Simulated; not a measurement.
# YSi: one candidate of a structure search

Where does this trial cell of YSi go when cell and atoms are let free?

Computed with an electronic-structure code (DFT PBE, scalar-relativistic, plane waves, PAW, unless a step's input says otherwise).

### 1 Starting point

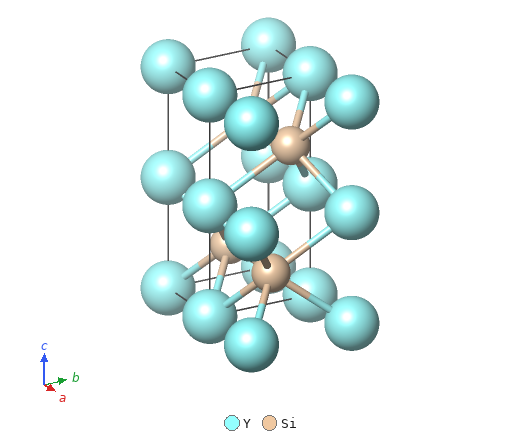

The starting structure, seen slightly off an axis (yttrium teal, silicon light orange). 2×1×1 cells are drawn. Atoms on the faces are drawn again on the opposite ones.

Coordinates:

```cif
data_structure
_symmetry_space_group_name_H-M 'P6_3/mmc'
_symmetry_Int_Tables_number 194
_cell_length_a 3.7886
_cell_length_b 3.7886
_cell_length_c 5.8629
_cell_angle_alpha 90.000
_cell_angle_beta 90.000
_cell_angle_gamma 120.000
_cell_volume 72.88
loop_
_atom_site_label
_atom_site_type_symbol
_atom_site_symmetry_multiplicity
_atom_site_Wyckoff_symbol
_atom_site_fract_x
_atom_site_fract_y
_atom_site_fract_z
_atom_site_occupancy
Y1 Y 2 a 0.00000 0.00000 0.00000 1
Si1 Si 2 d 0.66667 0.33333 0.25000 1
```

A structure generator made this guess: species swapped into a database cell of MnSe (P6_3/mmc, No. 194), with Y on the Mn sites and Si on the Se sites. Lengths come from tabulated atomic sizes and are only a guess.

### 2 Probe: one point on a coarse mesh

Input file input.yaml:

```yaml
crystal:
  lattice:
    - [3.78858513, 0.0, 0.0]
    - [-1.89429257, 3.28101097, 0.0]
    - [0.0, 0.0, 5.86287123]
  atoms:
    - { symbol: "Y", position: [0.0, 0.0, 0.0] }
    - { symbol: "Y", position: [0.0, 0.0, 0.5] }
    - { symbol: Si, position: [0.66666667, 0.33333333, 0.25] }
    - { symbol: Si, position: [0.33333333, 0.66666667, 0.75] }
basis:
  ecutwfc: 420
kpoints:
  mp_grid: { grid: [6, 6, 4] }
hamiltonian:
  xc: pbe
scf:
  occupations: { method: gaussian, width: 0.1 }
  lower_state_search: "off"
output:
  forces: true
  stress: true
  eigenvalues: true
```

Run with:

```
$ dft run input.yaml --threads 1 --pin off --max-ram 2048MiB --backend cpu --events-out ev --progress --plain --runs-dir out
```

Output:

```text
[... 31 lines left out ...]
SCF 1 converged in 6 iterations: F = -8966.668238 eV  dr2 = 1.50e-8
SCF converged after 6 iterations
Free energy (F): -8966.668238 eV
Harris-Foulkes:  -8966.668238 eV  (|F-HF|=6.13e-9)
Internal energy: -8966.644737 eV  (E = F + TS)
E sigma→0 (E₀):  -8966.656488 eV
Entropy (-TS):   -0.023501 eV (-5.875 meV/atom)
Fermi energy:    12.065973 eV
--- Per-component energies (eV) ---
  E_band       = -99.450866
  E_kinetic    = 719.838403
  E_local      = -1136.056269  (includes V_loc(G=0)·N_el)
  E_nonlocal   = 159.124154
  E_hartree    = 388.809156
  E_xc         = -468.536471
  E_vxc        = -506.942009  (∫ρ·V_xc dr)
  E_paw        = -6677.745668  (= ΣΔE_a)
  E_vpaw       = -113.031386  (= ΣTr[D̂ρ^β])
  E_aug_tail   = 0.000020  (compensation charges beyond the density's cutoff)
  E_ewald      = -1952.078061
  E_smearing   = -0.023501  (= −TS)
  E_closure    = -0.000000  (closes the sum)
  Σ components = -8966.668238   (vs F -8966.668238, Δ=0.00e0)
--- Forces (eV/Å), atoms counted from 1 ---
  atom   1  Y      0.00000000    -0.00000000     0.00000000
  atom   2  Y      0.00000000    -0.00000000    -0.00000000
  atom   3  Si     0.00000000     0.00000000     0.00000000
  atom   4  Si     0.00000000    -0.00000000     0.00000000
  max |Σ_I F_I| component: 7.40e-17 eV/Å
--- Stress (GPa, compression-positive) ---
       33.299206      -0.000000       0.000000
       -0.000000      33.299206       0.000000
        0.000000       0.000000      52.576089
  P = ⅓ Tr σ = 39.7248 GPa (397.248 kbar)
--- Band table (eV; the first three rows and the last of 21) ---
  k-point 0: bands = ["-28.9178", "-28.6746", "-10.2180", "-9.0085", "-9.0085", "-8.7449", "-8.7449", "-8.3027", "2.9149", "6.5007", "8.1727", "10.2606", "10.2606", "11.6275", "13.1567", "13.1567", "14.0625", "14.0625", "14.7684"]
  k-point 1: bands = ["-28.8833", "-28.7113", "-9.9692", "-8.9711", "-8.9711", "-8.7847", "-8.7847", "-8.6225", "3.2647", "5.4636", "9.4263", "10.5571", "10.5571", "11.8579", "12.6979", "12.6979", "13.5282", "13.5282", "14.9028"]
  k-point 2: bands = ["-28.7983", "-28.7983", "-9.3304", "-9.3304", "-8.8791", "-8.8791", "-8.8791", "-8.8791", "4.1849", "4.1849", "11.1561", "11.1561", "11.4017", "11.4017", "11.4017", "11.4017", "14.6117", "14.6117", "14.6117"]
  k-point 20: bands = ["-28.7648", "-28.7648", "-9.2312", "-9.2312", "-9.1774", "-9.1774", "-9.1494", "-9.1494", "5.5571", "5.5571", "9.2807", "9.2807", "11.1993", "11.1993", "11.2333", "11.2333", "14.3879", "14.3879", "15.7951"]
```

Wall time 1.7 s (1 thread of Arm Neoverse V1, shared host); peak memory 0.32 GiB.

The probe gives pressure 39.7 GPa, largest force 0.00 eV/Å, gap on this mesh none (metal). A cheap, loose relaxation comes first.

### 3 Rough relaxation on the coarse mesh

input.yaml: that of step 2 with these lines changed.

```diff
@@ -23 +23,6 @@
   eigenvalues: true
+relax:
+  adjacent_minimum: "off"
+  f_tol: 0.04
+  max_steps: 70
+  cell: { stress_tol: 0.4 }
```

Run with:

```
$ dft run input.yaml --threads 1 --pin off --max-ram 2048MiB --backend cpu --events-out ev --progress --plain --runs-dir out
```

Output:

```text
Warning: RAYON_NUM_THREADS=1 ignored (pool sized by the plan → 1); use --threads N
Engine: dft, aarch64-unknown-linux-gnu
Pseudopotentials: kind: paw
Pseudopotential: Y, paw, valence charge 11, recommended cutoff 420 eV (normal), Y.paw
Pseudopotential: Si, paw, valence charge 4, recommended cutoff 420 eV (normal), Si.paw
Functional definition: PBE
  parameter kappa = 0.804
  parameter beta = 0.06672455060314922
  exchange = pbe_x(kappa = kappa, mu = beta*pi^2/3)
  correlation = pbe_c(beta = beta)
Crystal: 4 atoms, lattice volume = 72.878 Å³
Basis set: ecut = 420 eV, 1435 PW (Γ), exchange–correlation on 54×54×80 points (8 copies of the dense FFT grid, shifted against one another)
Bands: 19, of which v1, the nominal top of the filled ones, is band 15 counted from 1 (14 counted from 0)
Symmetry: 24 space group operations
Space group: P63/mmc (ITA 194), of the structure as read, at distance tolerance 4.2e-5 Å
k-points: 21 of 144
Non-local potential: Y, projectors of the file, l = 0: 3, l = 1: 2, l = 2: 2, l = 3: 1
Non-local potential: Si, projectors of the file, l = 0: 2, l = 1: 2, l = 2: 2
PAW form: soft (Blöchl's): semilocal exchange-correlation on the pseudo side does not see the compensation charge
PAW one-centre angular grid: Y, 590 points (default); XC on 64 Gauss nodes
PAW one-centre angular grid: Si, 110 points (default); XC on 64 Gauss nodes
Initial density: superposition of atomic densities (neutral atoms: chi_scale 0, normalization atom), corrected by the library's trained network
Initial wavefunctions: pseudopotential atomic-orbital guess
Functional: x = pbe(κ = 0.804, μ = 0.2195149727645171), c = pbe(β = 0.06672455060314922)
SCF iter   1: F=—  HF=-8966.675193 eV  |F-HF|=—  |Δ(HF+E_count)|=         —  Δρ=5.21e-3  dr2=2.30e-2  ethr=1.77e-3  ⟨swp⟩=5.2  Hψ=2044  notcnv=0
preconditioner: auto → Kerker (q_TF=auto, 2.353 Å⁻¹)  [metal: Δε(μ)=0.018 eV  Ē_g=12.795 eV  σ=0.100 eV  W_gap=0.10  n_scr=22 (ndim 8)  ℏωp=21.5 eV  f_vac=0.000  D(μ)=4.54/eV (n_scr^D=42)]
SCF iter   2: F=—  HF=-8966.670945 eV  |F-HF|=—  |Δ(HF+E_count)|=   4.25e-3  Δρ=3.23e-3  dr2=9.34e-3  ethr=7.67e-5  ⟨swp⟩=1.0  Hψ=568  notcnv=0
SCF iter   3: F=—  HF=-8966.668215 eV  |F-HF|=—  |Δ(HF+E_count)|=   2.73e-3  Δρ=4.12e-4  dr2=1.24e-4  ethr=3.11e-5  ⟨swp⟩=2.0  Hψ=509  notcnv=0
SCF iter   4: F=—  HF=-8966.668220 eV  |F-HF|=—  |Δ(HF+E_count)|=   5.32e-6  Δρ=9.11e-5  dr2=6.23e-6  ethr=4.13e-7  ⟨swp⟩=2.4  Hψ=549  notcnv=0
SCF iter   5: F=—  HF=-8966.668238 eV  |F-HF|=—  |Δ(HF+E_count)|=   1.77e-5  Δρ=1.98e-5  dr2=3.11e-7  ethr=2.08e-8  ⟨swp⟩=2.2  Hψ=506  notcnv=0
SCF iter   6: F=-8966.668238 eV  HF=-8966.668238 eV  |F-HF|=6.11e-9  |Δ(HF+E_count)|=   8.82e-8  Δρ=4.84e-6  dr2=1.50e-8  ethr=3.33e-10  ⟨swp⟩=5.4  Hψ=1717  notcnv=0
SCF 1 converged in 6 iterations: F = -8966.668238 eV  dr2 = 1.50e-8
relax step   1: F+E_penalty+E_count = -8966.66823827 eV  Δ(F+E_penalty+E_count) = +0.000e0 eV  max|allowed force component| = 8.789e-17 eV/Å  Δτ_max = 0.0000 Å  P = +39.725 GPa  Ω = 72.878 Å³  (6 SCF iters, dr2 threshold 1.00e-7 eV, accepted)
Crystal: 4 atoms, lattice volume = 80.884 Å³
Basis set: ecut = 420 eV, 1581 PW (Γ), exchange–correlation on 54×54×80 points (8 copies of the dense FFT grid, shifted against one another)
Initial density: handed on by an earlier stage of this run
Initial wavefunctions: those handed on with the density
iter 1 solved again at ethr=2.26e-4 eV; its pass at ethr=3.10e-3 eV (dr2=6.77e-2 eV) is discarded
SCF iter   1: F=—  HF=-8968.356662 eV  |F-HF|=—  |Δ(HF+E_count)|=         —  Δρ=6.88e-3  dr2=6.97e-2  ethr=2.26e-4  ⟨swp⟩=1.0  Hψ=2432  notcnv=0
preconditioner: auto → Kerker (q_TF=auto, 2.313 Å⁻¹)  [metal: Δε(μ)=0.030 eV  Ē_g=4.975 eV  σ=0.100 eV  W_gap=0.17  n_scr=22 (ndim 8)  ℏωp=15.4 eV  f_vac=0.000  D(μ)=3.20/eV (n_scr^D=22)]
SCF iter   2: F=—  HF=-8968.342835 eV  |F-HF|=—  |Δ(HF+E_count)|=   1.38e-2  Δρ=3.78e-3  dr2=2.09e-2  ethr=2.26e-4  ⟨swp⟩=1.1  Hψ=403  notcnv=0
SCF iter   3: F=—  HF=-8968.337214 eV  |F-HF|=—  |Δ(HF+E_count)|=   5.62e-3  Δρ=6.28e-4  dr2=4.72e-4  ethr=6.97e-5  ⟨swp⟩=2.4  Hψ=518  notcnv=0
SCF iter   4: F=—  HF=-8968.337204 eV  |F-HF|=—  |Δ(HF+E_count)|=   9.59e-6  Δρ=1.45e-4  dr2=3.07e-5  ethr=1.57e-6  ⟨swp⟩=2.6  Hψ=660  notcnv=0
SCF iter   5: F=—  HF=-8968.337318 eV  |F-HF|=—  |Δ(HF+E_count)|=   1.14e-4  Δρ=3.83e-5  dr2=1.63e-6  ethr=1.02e-7  ⟨swp⟩=2.1  Hψ=552  notcnv=0
SCF iter   6: F=-8968.337318 eV  HF=-8968.337318 eV  |F-HF|=2.52e-9  |Δ(HF+E_count)|=   8.95e-8  Δρ=7.43e-6  dr2=4.57e-8  ethr=1.33e-9  ⟨swp⟩=5.7  Hψ=1706  notcnv=0
SCF 2 converged in 6 iterations: F = -8968.337318 eV  dr2 = 4.57e-8
relax step   2: F+E_penalty+E_count = -8968.33731831 eV  Δ(F+E_penalty+E_count) = -1.669e0 eV  max|allowed force component| = 8.558e-17 eV/Å  Δτ_max = 0.0000 Å  P = +23.702 GPa  Ω = 80.884 Å³  energy of the carried Pulay correction = -7.795e-4 eV  (6 SCF iters, dr2 threshold 4.00e-7 eV, accepted)
Crystal: 4 atoms, lattice volume = 87.956 Å³
Basis set: ecut = 420 eV, 1761 PW (Γ), exchange–correlation on 54×54×80 points (8 copies of the dense FFT grid, shifted against one another)
iter 1 solved again at ethr=9.45e-5 eV; its pass at ethr=3.10e-3 eV (dr2=2.84e-2 eV) is discarded
SCF iter   1: F=—  HF=-8969.280426 eV  |F-HF|=—  |Δ(HF+E_count)|=         —  Δρ=4.19e-3  dr2=2.95e-2  ethr=9.45e-5  ⟨swp⟩=1.2  Hψ=2470  notcnv=0
preconditioner: auto → Resta (q_TF=auto, 2.281 Å⁻¹)  ε∞=10.5  [insulator: Δε(μ)=0.107 eV  Ē_g=4.811 eV  σ=0.100 eV  W_gap=0.55  n_scr=22 (ndim 8)  ℏωp=14.8 eV  f_vac=0.000  D(μ)=3.01/eV (n_scr^D=22)  ε∞_Penn≈10.5]
SCF iter   2: F=—  HF=-8969.274283 eV  |F-HF|=—  |Δ(HF+E_count)|=   6.14e-3  Δρ=2.27e-3  dr2=8.22e-3  ethr=9.45e-5  ⟨swp⟩=1.2  Hψ=407  notcnv=0
preconditioner: auto → Kerker (q_TF=auto, 2.281 Å⁻¹)  [metal: Δε(μ)=0.092 eV  Ē_g=4.795 eV  σ=0.100 eV  W_gap=0.47  n_scr=22 (ndim 8)  ℏωp=14.8 eV  f_vac=0.000  D(μ)=3.20/eV (n_scr^D=22)]
SCF iter   3: F=—  HF=-8969.272070 eV  |F-HF|=—  |Δ(HF+E_count)|=   2.21e-3  Δρ=4.35e-4  dr2=2.86e-4  ethr=2.74e-5  ⟨swp⟩=2.0  Hψ=507  notcnv=0
SCF iter   4: F=—  HF=-8969.272147 eV  |F-HF|=—  |Δ(HF+E_count)|=   7.73e-5  Δρ=1.10e-4  dr2=1.88e-5  ethr=9.53e-7  ⟨swp⟩=2.0  Hψ=442  notcnv=0
SCF iter   5: F=—  HF=-8969.272149 eV  |F-HF|=—  |Δ(HF+E_count)|=   1.63e-6  Δρ=2.25e-5  dr2=4.58e-7  ethr=6.27e-8  ⟨swp⟩=2.0  Hψ=539  notcnv=0
SCF iter   6: F=-8969.272149 eV  HF=-8969.272149 eV  |F-HF|=5.73e-9  |Δ(HF+E_count)|=   2.59e-7  Δρ=4.60e-6  dr2=2.02e-8  ethr=1.33e-9  ⟨swp⟩=5.3  Hψ=1660  notcnv=0
the search or the solves at the SCF's close seem to have found levels that the self-consistency loop had missed (the run counts 1). By its estimate they hold under 1e-12 electrons; where the run keeps them, the occupations were computed again with them
SCF 3 converged in 6 iterations: F = -8969.272149 eV  dr2 = 2.02e-8
relax step   3: F+E_penalty+E_count = -8969.27214883 eV  Δ(F+E_penalty+E_count) = -9.348e-1 eV  max|allowed force component| = 1.573e-16 eV/Å  Δτ_max = 0.0000 Å  P = +13.509 GPa  Ω = 87.956 Å³  energy of the carried Pulay correction = -1.402e-3 eV  (6 SCF iters, dr2 threshold 4.00e-7 eV, accepted)
[... from here on, the SCF cycles and remarks between the steps are left out ...]
relax step   4: F+E_penalty+E_count = -8969.80717347 eV  Δ(F+E_penalty+E_count) = -5.350e-1 eV  max|allowed force component| = 3.701e-17 eV/Å  Δτ_max = 0.0000 Å  P = +7.324 GPa  Ω = 94.210 Å³  energy of the carried Pulay correction = -1.907e-3 eV  (5 SCF iters, dr2 threshold 4.00e-7 eV, accepted)
relax step   5: F+E_penalty+E_count = -8970.09583518 eV  Δ(F+E_penalty+E_count) = -2.887e-1 eV  max|allowed force component| = 1.018e-16 eV/Å  Δτ_max = 0.0000 Å  P = +5.598 GPa  Ω = 95.820 Å³  energy of the carried Pulay correction = -2.023e-3 eV  (5 SCF iters, dr2 threshold 4.00e-7 eV, accepted)
relax step   6: F+E_penalty+E_count = -8970.30114910 eV  Δ(F+E_penalty+E_count) = -2.053e-1 eV  max|allowed force component| = 4.163e-17 eV/Å  Δτ_max = 0.0000 Å  P = +2.152 GPa  Ω = 99.532 Å³  energy of the carried Pulay correction = -2.296e-3 eV  (5 SCF iters, dr2 threshold 4.00e-7 eV, accepted)
relax step   7: F+E_penalty+E_count = -8970.39052277 eV  Δ(F+E_penalty+E_count) = -8.937e-2 eV  max|allowed force component| = 1.850e-17 eV/Å  Δτ_max = 0.0000 Å  P = +0.153 GPa  Ω = 101.074 Å³  energy of the carried Pulay correction = -2.400e-3 eV  (5 SCF iters, dr2 threshold 4.00e-7 eV, accepted)
relax step   8: F+E_penalty+E_count = -8970.40139673 eV  Δ(F+E_penalty+E_count) = -1.087e-2 eV  max|allowed force component| = 6.129e-17 eV/Å  Δτ_max = 0.0000 Å  P = -0.115 GPa  Ω = 100.692 Å³  energy of the carried Pulay correction = -2.367e-3 eV  (5 SCF iters, dr2 threshold 4.00e-7 eV, accepted)
relax step   9: F+E_penalty+E_count = -8970.44781604 eV  Δ(F+E_penalty+E_count) = -4.642e-2 eV  max|allowed force component| = 4.510e-17 eV/Å  Δτ_max = 0.0000 Å  P = +0.331 GPa  Ω = 100.692 Å³  stress off target by 1.34e0 GPa  SCF on the basis re-selected at this cell (its energy is not comparable with the rows above)  (5 SCF iters)
relax step  10: F+E_penalty+E_count = -8970.45917409 eV  Δ(F+E_penalty+E_count) = -1.136e-2 eV  max|allowed force component| = 1.850e-17 eV/Å  Δτ_max = 0.0000 Å  P = +0.109 GPa  Ω = 100.188 Å³  energy of the carried Pulay correction = +3.132e-5 eV  (5 SCF iters, dr2 threshold 4.00e-7 eV, accepted)
iter 1 solved again at ethr=4.29e-8 eV; its pass at ethr=3.10e-3 eV (dr2=1.29e-5 eV) is discarded
SCF iter   1: F=—  HF=-8970.459209 eV  |F-HF|=—  |Δ(HF+E_count)|=         —  Δρ=1.21e-5  dr2=4.33e-8  ethr=4.29e-8  ⟨swp⟩=3.3  Hψ=3149  notcnv=0
preconditioner: auto → Kerker (q_TF=auto, 2.232 Å⁻¹)  [metal: Δε(μ)=0.050 eV  Ē_g=4.483 eV  σ=0.100 eV  W_gap=0.27  n_scr=22 (ndim 8)  ℏωp=13.9 eV  f_vac=0.000  D(μ)=3.32/eV (n_scr^D=24)]
SCF iter   2: F=—  HF=-8970.459174 eV  |F-HF|=—  |Δ(HF+E_count)|=   3.56e-5  Δρ=6.69e-6  dr2=2.04e-8  ethr=1.44e-10  ⟨swp⟩=2.1  Hψ=660  notcnv=0
SCF iter   3: F=-8970.459174 eV  HF=-8970.459174 eV  |F-HF|=7.28e-10  |Δ(HF+E_count)|=   7.55e-8  Δρ=1.16e-6  dr2=1.57e-9  ethr=8.53e-12  ⟨swp⟩=4.0  Hψ=1680  notcnv=0
SCF 11 converged in 3 iterations: F = -8970.459174 eV  dr2 = 1.57e-9
relax step  11: F+E_penalty+E_count = -8970.45917387 eV  Δ(F+E_penalty+E_count) = +2.191e-7 eV  max|allowed force component| = 3.123e-17 eV/Å  Δτ_max = 0.0000 Å  P = +0.109 GPa  Ω = 100.188 Å³  stress off target by 2.81e-1 GPa  SCF on the basis re-selected at this cell (its energy is not comparable with the rows above)  (3 SCF iters)
basis re-selected at this cell: Δ(F+E_penalty+E_count) = +2.191e-7 eV, ΔP = +0.001 GPa vs the last step (what re-selecting the basis moved, of the pressure what is left beyond the Pulay correction that the steps carried, after the strain that the cell walked since its last selection, with what the two solves' SCF thresholds leave and, on support functions, any second-order correction that the steps lacked; it is no measure of the basis error at this ecutwfc). This SCF's stress stands 2.81e-1 GPa from its target on what of the cell is left free (relax.cell.stress_tol is 4.00e-1 GPa) and its largest allowed force component is 3.12e-17 eV/Å (relax.f_tol is 4.00e-2 eV/Å): within both
SCF converged after 3 iterations
Free energy (F): -8970.459174 eV
Harris-Foulkes:  -8970.459174 eV  (|F-HF|=7.28e-10)
Internal energy: -8970.442586 eV  (E = F + TS)
E sigma→0 (E₀):  -8970.450880 eV
Entropy (-TS):   -0.016588 eV (-4.147 meV/atom)
Fermi energy:    8.255692 eV
--- Per-component energies (eV) ---
  E_band       = -227.312105
  E_kinetic    = 687.771719
  E_local      = -1337.289682  (includes V_loc(G=0)·N_el)
  E_nonlocal   = 151.339909
  E_hartree    = 436.228397
  E_xc         = -456.631963
  E_vxc        = -490.976392  (∫ρ·V_xc dr)
  E_paw        = -6675.512562  (= ΣΔE_a)
  E_vpaw       = -110.614320  (= ΣTr[D̂ρ^β])
  E_aug_tail   = 0.000020  (compensation charges beyond the density's cutoff)
  E_ewald      = -1776.348424
  E_smearing   = -0.016588  (= −TS)
  E_closure    = -0.000000  (closes the sum)
  Σ components = -8970.459174   (vs F -8970.459174, Δ=0.00e0)
--- Forces (eV/Å), atoms counted from 1 ---
  atom   1  Y     -0.00000000    -0.00000000     0.00000000
  atom   2  Y     -0.00000000    -0.00000000     0.00000000
  atom   3  Si     0.00000000     0.00000000     0.00000000
  atom   4  Si    -0.00000000     0.00000000     0.00000000
  max |Σ_I F_I| component: 4.63e-18 eV/Å
--- Stress (GPa, compression-positive) ---
        0.023436       0.000000       0.000000
       -0.000000       0.023436       0.000000
        0.000000       0.000000       0.281329
  P = ⅓ Tr σ = 0.1094 GPa (1.094 kbar)
--- Band table (eV; the first three rows and the last of 21) ---
  k-point 0: bands = ["-33.8876", "-33.8799", "-13.9746", "-13.8225", "-13.8225", "-13.8091", "-13.8091", "-13.8061", "-0.0359", "1.4633", "4.4830", "8.0640", "8.3755", "8.3755", "9.0134", "10.1766", "10.1766", "10.6151", "10.6151"]
  k-point 1: bands = ["-33.8865", "-33.8810", "-13.9504", "-13.8313", "-13.8205", "-13.8205", "-13.8111", "-13.8111", "0.1244", "1.1410", "4.9832", "7.2880", "8.5208", "8.5208", "9.6043", "9.6043", "9.6073", "10.7494", "10.7494"]
  k-point 2: bands = ["-33.8837", "-33.8837", "-13.8914", "-13.8914", "-13.8158", "-13.8158", "-13.8158", "-13.8158", "0.5655", "0.5655", "6.0753", "6.0753", "8.9453", "8.9453", "8.9453", "8.9453", "10.5526", "10.5526", "11.1086"]
  k-point 20: bands = ["-33.8625", "-33.8625", "-13.9893", "-13.9893", "-13.9859", "-13.9859", "-13.8367", "-13.8367", "2.1767", "2.1767", "6.1528", "6.1528", "6.6190", "6.6190", "7.0769", "7.0769", "9.7817", "9.7817", "12.3571"]
--- Relaxed structure (9 steps of the walk, 9 accepted, 2 SCFs on fresh bases) ---
  F+E_penalty+E_count = -8970.45917387 eV   max|allowed force component| = 3.123e-17 eV/Å   (the final SCF, on the basis selected at the relaxed cell)
  cell:  # Å, volume = 100.1881 Å³
    - [3.8400353301446035, 2.925954457292682e-9, 0.0]
    - [-1.9200176676062526, 3.325568145872013, 0.0]
    - [0.0, 0.0, 7.8454029779694725]
  atoms:
    - { symbol: Y, position: [-3.062822624304865e-34, -2.775031576039885e-34, -5.560479734910495e-37] }
    - { symbol: Y, position: [2.245655660710918e-34, 3.808192458667995e-35, 0.49999999999999994] }
    - { symbol: Si, position: [0.6666666666666667, 0.3333333333333333, 0.24999999999999997] }
    - { symbol: Si, position: [0.33333333333333337, 0.6666666666666666, 0.75] }
```

Wall time 22 s (1 thread of Arm Neoverse V1, shared host); peak memory 0.36 GiB.

The steps of the relaxation:

```
step  energy from step 1 (eV/cell)  largest force component (eV/Å)  pressure (GPa)  volume (Å³)
   1                        0.0000                          0.0000           39.72        72.88
   2                       -1.6691                          0.0000           23.70        80.88
   3                       -2.6039                          0.0000           13.51        87.96
   4                       -3.1389                          0.0000            7.32        94.21
   5                       -3.4276                          0.0000            5.60        95.82
   6                       -3.6329                          0.0000            2.15        99.53
   7                       -3.7223                          0.0000            0.15       101.07
   8                       -3.7332                          0.0000           -0.12       100.69
   9                       -3.7796                          0.0000            0.33       100.69
  10                       -3.7909                          0.0000            0.11       100.19
  11                       -3.7909                          0.0000            0.11       100.19
```

Step 1 is the start. Steps 9, 11 each repeat the geometry before them on a plane-wave basis chosen anew, so the energy can jump there without any move.

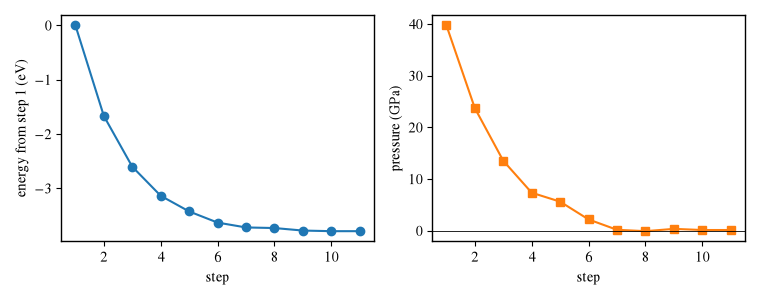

Energy and pressure along the relaxation.

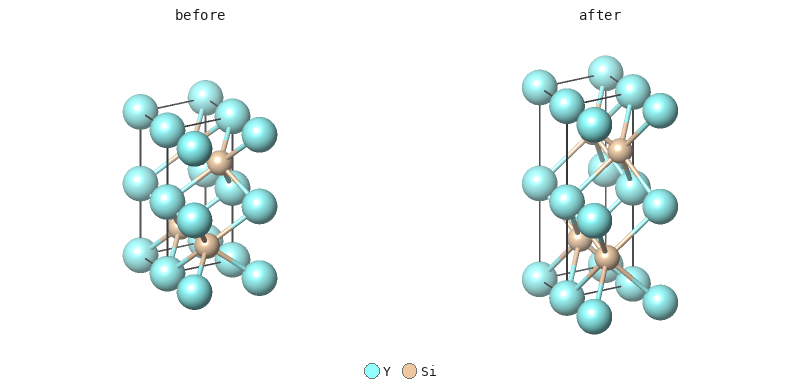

Before and after, at one scale.

|  | before | after | change |
| --- | --- | --- | --- |
| a (Å) | 3.789 | 3.840 | +1.4 % |
| b (Å) | 3.789 | 3.840 | +1.4 % |
| c (Å) | 5.863 | 7.845 | +33.8 % |
| volume (Å³/atom) | 18.22 | 25.05 | +37.5 % |
| shortest distance (Å) | 2.633 | 2.960 | +12.4 % |
| space group (0.01 Å) | P6_3/mmc | P6_3/mmc | same |

The run keeps the 24 symmetry operations of the start, so it could not have lowered the symmetry.

[end of part 1 of 2]
